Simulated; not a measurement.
## Run report: SrAlGeH, single-point calculation

System: SrAlGeH (P3m1, 4 atoms in the cell).
Method: DFT LDA, scalar-relativistic, plane waves, PAW, no spin polarisation.

The structure derives from a Materials Project entry. Figures and captions count atoms from 1; the log counts them from 0 in places.

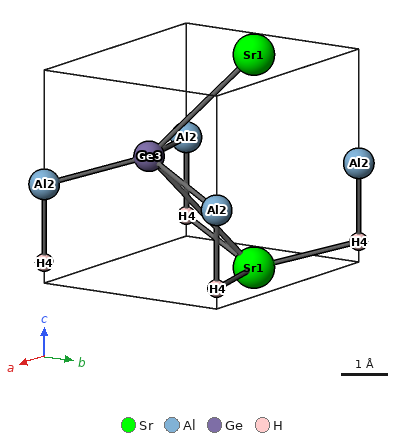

**Figure 1.** The structure as given in the input (ball-and-stick view of the cell of the calculation, seen at an oblique angle; atoms are numbered from 1 in the order of the input).

## Input file
```yaml
crystal:
  lattice:
    - [4.0642, 0.0, 0.0]
    - [-2.0321, 3.5197004461, 0.0]
    - [0.0, 0.0, 5.1358]
  atoms:
    - { symbol: Sr, position: [0.3333333333, 0.6666666667, 0.0065853268] }
    - { symbol: Al, position: [0.0, 0.0, 0.4636708828] }
    - { symbol: Ge, position: [0.6666666667, 0.3333333333, 0.562602503] }
    - { symbol: H, position: [0.0, 0.0, 0.0963392873] }
basis:
  ecutwfc: 520.0
kpoints:
  mp_grid: { grid: [9, 9, 8] }
hamiltonian:
  xc: lda
  pseudopotentials: { kind: paw }
scf:
  occupations: { method: gaussian, width: 0.05 }
output:
  forces: true
  stress: true
  eigenvalues: true
  write_density: true
  write_potential: true
  elf: true
  volumetric_format: npy
```

Command:
```bash
dft run input.yaml --threads 1 --pin off --max-ram 2048MiB --backend cpu --events-out ev --progress --plain --runs-dir out
```

## Output
```
Engine: dft, aarch64-unknown-linux-gnu
Pseudopotentials: kind: paw
Pseudopotential: Sr, paw, valence charge 10, recommended cutoff 420 eV (normal), Sr.paw
Pseudopotential: Al, paw, valence charge 3, recommended cutoff 420 eV (normal), Al.paw
Pseudopotential: Ge, paw, valence charge 14, recommended cutoff 420 eV (normal), Ge.paw
Pseudopotential: H, paw, valence charge 1, recommended cutoff 420 eV (normal), H.paw
Functional definition: SPW92
  exchange = slater_x
  correlation = pw_c
Crystal: 4 atoms, lattice volume = 73.466 Å³
Basis set: ecut = 520 eV, 1969 PW (Γ)
Bands: 18, of which v1, the nominal top of the filled ones, is band 14 counted from 1 (13 counted from 0)
Symmetry: 6 space group operations
Space group: P3m1 (ITA 156), of the structure as read, at distance tolerance 4.2e-5 Å
k-points: 81 of 648 (time reversal used)
Non-local potential: Sr, projectors of the file, l = 0: 3, l = 1: 2, l = 2: 2
Non-local potential: Al, projectors of the file, l = 0: 2, l = 1: 2, l = 2: 1
Non-local potential: Ge, projectors of the file, l = 0: 2, l = 1: 2, l = 2: 3, l = 3: 1
Non-local potential: H, projectors of the file, l = 0: 2, l = 1: 1
PAW form: soft (Blöchl's): semilocal exchange-correlation on the pseudo side does not see the compensation charge
PAW frozen core: Sr, regenerated for the run's functional, and the local potential with it (the file was generated under x = pbe(κ = 0.804, μ = 0.2195149727645171), c = pbe(β = 0.06672455060314922))
PAW frozen core: Al, regenerated for the run's functional, and the local potential with it (the file was generated under x = pbe(κ = 0.804, μ = 0.2195149727645171), c = pbe(β = 0.06672455060314922))
PAW frozen core: Ge, regenerated for the run's functional, and the local potential with it (the file was generated under x = pbe(κ = 0.804, μ = 0.2195149727645171), c = pbe(β = 0.06672455060314922))
PAW one-centre angular grid: Sr, 110 points (default); XC on 64 Gauss nodes
PAW one-centre angular grid: Al, 110 points (default); XC on 64 Gauss nodes
PAW one-centre angular grid: Ge, 590 points (default); XC on 64 Gauss nodes
PAW one-centre angular grid: H, 110 points (default); XC on 64 Gauss nodes
Initial density: superposition of atomic densities (neutral atoms: chi_scale 0, normalization atom), corrected by the library's trained network
Initial wavefunctions: pseudopotential atomic-orbital guess
Functional: x = slater, c = lda
SCF iter   1: F=—  HF=-8190.718186 eV  |F-HF|=—  |Δ(HF+E_count)|=         —  Δρ=6.57e-3  dr2=2.35e-2  ethr=1.77e-3  ⟨swp⟩=7.2  Hψ=9055  notcnv=0
preconditioner: auto → Resta (q_TF=auto, 2.323 Å⁻¹)  ε∞=3.1  [insulator: Δε(μ)=0.734 eV  Ē_g=11.988 eV  σ=0.050 eV  W_gap=1.00  n_scr=20 (ndim 8)  ℏωp=17.3 eV  f_vac=0.000  D(μ)=0.00/eV (n_scr^D=0)  ε∞_Penn≈3.1]
SCF iter   2: F=—  HF=-8190.711682 eV  |F-HF|=—  |Δ(HF+E_count)|=   6.50e-3  Δρ=2.98e-3  dr2=4.39e-3  ethr=8.39e-5  ⟨swp⟩=2.0  Hψ=2374  notcnv=0
SCF iter   3: F=—  HF=-8190.710557 eV  |F-HF|=—  |Δ(HF+E_count)|=   1.13e-3  Δρ=5.09e-4  dr2=1.60e-4  ethr=1.57e-5  ⟨swp⟩=2.9  Hψ=2437  notcnv=0
SCF iter   4: F=—  HF=-8190.710539 eV  |F-HF|=—  |Δ(HF+E_count)|=   1.80e-5  Δρ=1.87e-4  dr2=2.03e-5  ethr=5.70e-7  ⟨swp⟩=2.0  Hψ=2511  notcnv=0
SCF iter   5: F=—  HF=-8190.710528 eV  |F-HF|=—  |Δ(HF+E_count)|=   1.07e-5  Δρ=5.92e-5  dr2=2.19e-6  ethr=7.24e-8  ⟨swp⟩=2.0  Hψ=2511  notcnv=0
SCF iter   6: F=—  HF=-8190.710527 eV  |F-HF|=—  |Δ(HF+E_count)|=   8.79e-7  Δρ=1.55e-5  dr2=1.83e-7  ethr=7.81e-9  ⟨swp⟩=2.0  Hψ=2349  notcnv=0
SCF iter   7: F=-8190.710527 eV  HF=-8190.710527 eV  |F-HF|=1.84e-10  |Δ(HF+E_count)|=   1.39e-8  Δρ=2.13e-6  dr2=3.54e-9  ethr=3.57e-10  ⟨swp⟩=10.8  Hψ=11687  notcnv=0
SCF 1 converged in 7 iterations: F = -8190.710527 eV  dr2 = 3.54e-9
  greatest PAW one-centre occupation: 0.998 electrons in one spin orbital (limit 2), on the Ge atom at site 2 (counted from 0), in its partial waves of l = 2
```

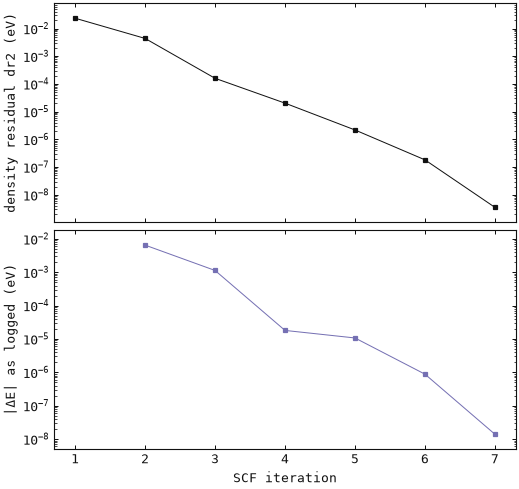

**Figure 2.** Convergence of the self-consistent field: density residual dr2 and size of the energy change against the SCF iteration. The residual falls at every step.

```
SCF converged after 7 iterations
Free energy (F): -8190.710527 eV
Harris-Foulkes:  -8190.710527 eV  (|F-HF|=1.84e-10)
Internal energy: -8190.710527 eV  (E = F + TS)
E sigma→0 (E₀):  -8190.710527 eV
Fermi energy:    8.331855 eV
--- Per-component energies (eV) ---
  E_band       = -227.059850
  E_kinetic    = 397.072344
  E_local      = -3270.698539  (includes V_loc(G=0)·N_el)
  E_nonlocal   = 640.513924
  E_hartree    = 1321.201898
  E_xc         = -296.827795
  E_vxc        = -270.181640  (∫ρ·V_xc dr)
  E_paw        = -4982.756916  (= ΣΔE_a)
  E_vpaw       = -366.169260  (= ΣTr[D̂ρ^β])
  E_aug_tail   = -0.000255  (compensation charges beyond the density's cutoff)
  E_ewald      = -2001.473366
  E_core_change = 2.258178  (= ΣΔE_core)
  E_smearing   = -0.000000  (= −TS)
  E_closure    = 0.000000  (closes the sum)
  Σ components = -8190.710527   (vs F -8190.710527, Δ=0.00e0)
--- Forces (eV/Å), atoms counted from 1 ---
  atom   1  Sr    -0.00000000    -0.00000000    -0.06402544
  atom   2  Al    -0.00000000     0.00000000    -0.43990498
  atom   3  Ge     0.00000000    -0.00000000     0.08193788
  atom   4  H      0.00000000    -0.00000000     0.42197482
  max |Σ_I F_I| component: 1.77e-5 eV/Å
--- Stress (GPa, compression-positive) ---
        4.614701       0.000000      -0.000000
        0.000000       4.614701      -0.000000
       -0.000000       0.000000      -5.046762
  P = ⅓ Tr σ = 1.3942 GPa (13.942 kbar)
--- Band table (eV; the first three rows and the last of 81) ---
  k-point 0: bands = ["-27.0357", "-15.6751", "-15.6751", "-15.6393", "-15.6341", "-15.6341", "-9.2043", "-8.9882", "-8.9882", "-2.2762", "3.2634", "5.9979", "7.6356", "7.6356", "9.9315", "11.3916", "11.3916", "12.4707"]
  k-point 1: bands = ["-27.0356", "-15.6751", "-15.6751", "-15.6393", "-15.6341", "-15.6341", "-9.2135", "-8.9879", "-8.9879", "-2.2092", "3.0094", "6.2733", "7.6782", "7.6782", "9.9793", "11.0960", "11.0960", "12.0358"]
  k-point 2: bands = ["-27.0353", "-15.6750", "-15.6750", "-15.6392", "-15.6342", "-15.6342", "-9.2354", "-8.9872", "-8.9872", "-2.0355", "2.4902", "6.8657", "7.7904", "7.7904", "10.0898", "10.6543", "10.6543", "11.5103"]
  k-point 80: bands = ["-27.0094", "-15.6733", "-15.6717", "-15.6359", "-15.6351", "-15.6345", "-9.2552", "-9.1967", "-9.1588", "-0.1249", "2.0155", "4.1292", "4.8101", "6.7298", "10.0557", "11.9041", "12.5438", "12.8070"]
```

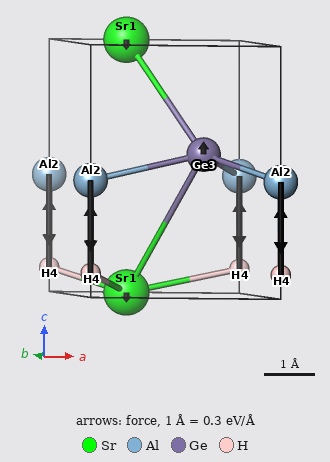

**Figure 3.** Forces on the atoms as black arrows (ball-and-stick view of the cell of the calculation, seen at an oblique angle; atoms are numbered from 1 in the order of the input). The largest act on Al2 (0.44 eV/Å); H4 (0.42 eV/Å). The geometry is not a stationary point of this energy.

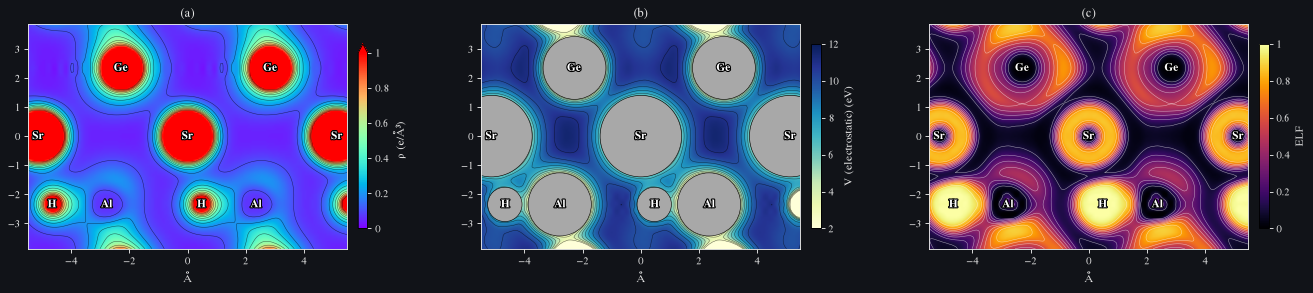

**Figure 4.** (a) valence charge density (pseudo); (b) electrostatic potential energy of an electron; (c) electron localisation function on the (110) plane of the conventional cell. Grey discs, where drawn, cover atomic cores. The section cuts through Sr, Al, Ge and H sites. Al–H (1.89 Å): ρ at the midpoint is about 0.3 e/Å³; the ELF climbs to about 1 towards the hydrogen, as it does in any bond to H. Sr–H (2.39 Å): ρ is about 0.26 e/Å³ halfway, with its minimum of 0.18 e/Å³ about 1.4 Å from Sr; the ELF climbs to about 1 towards the hydrogen. Sr–Ge (3.27 Å): ρ at the midpoint is about 0.12 e/Å³; the ELF peaks at about 0.60 in the valence shell of Ge, 1.3 Å from its nucleus, and drops to about 0.10 between the two atoms (a largely ionic contact). Sr–Ge (3.70 Å): ρ at the midpoint is about 0.09 e/Å³, with its minimum of 0.08 e/Å³ about 1.7 Å from Sr; the ELF peaks at about 0.60 in the valence shell of Ge, 1.3 Å from its nucleus, and drops to about 0.05 between the two atoms (ionic bonding with no shared pair). Away from the nuclei the density in this plane falls to 0.03 e/Å³ at its lowest. The strong features right at Sr lie inside the PAW spheres (semicore, d or f shells) and say nothing about bonding. Outside the cores the potential energy rises away from the atoms and is highest about 2.4 Å from the nearest atoms; outside the discs it spans about 9 eV, and its zero is arbitrary. In a PAW calculation such maps are meaningful between the atoms, not at the nuclei.

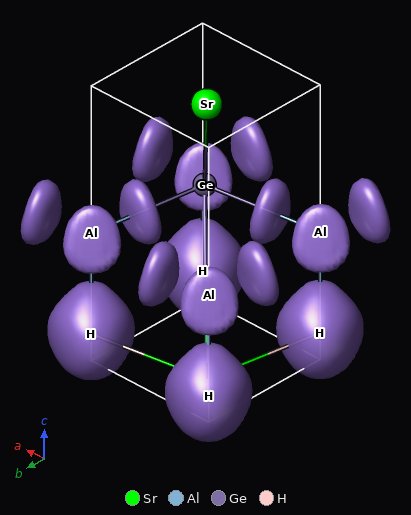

**Figure 5.** Isosurface of the electron localisation function at 0.8 (purple), seen at an oblique angle. Only the valence region is drawn (cores and ρ < 0.01 e/Å³ removed). Sticks mark near contacts. The outline is the cell set on symmetry axes. Values along the shortest contacts: Al–H (1.89 Å): the ELF climbs to about 1 towards the hydrogen. Sr–H (2.39 Å): the ELF climbs to about 1 towards the hydrogen.

## Results in brief

- outcome: converged
- space group (tolerance 0.01 Å): P3m1 (156)
- electrons treated: 28
- free energy: −8190.7105 eV
- Fermi energy: 8.332 eV
- gap on the k-point mesh: 0.71 eV
- pressure: 1.39 GPa
- largest force (length of the vector): 0.440 eV/Å
- hardware: 1 thread of Arm Neoverse N1, 98 GiB of memory available, shared host
- wall time: 37 s
- peak memory: 0.38 GiB
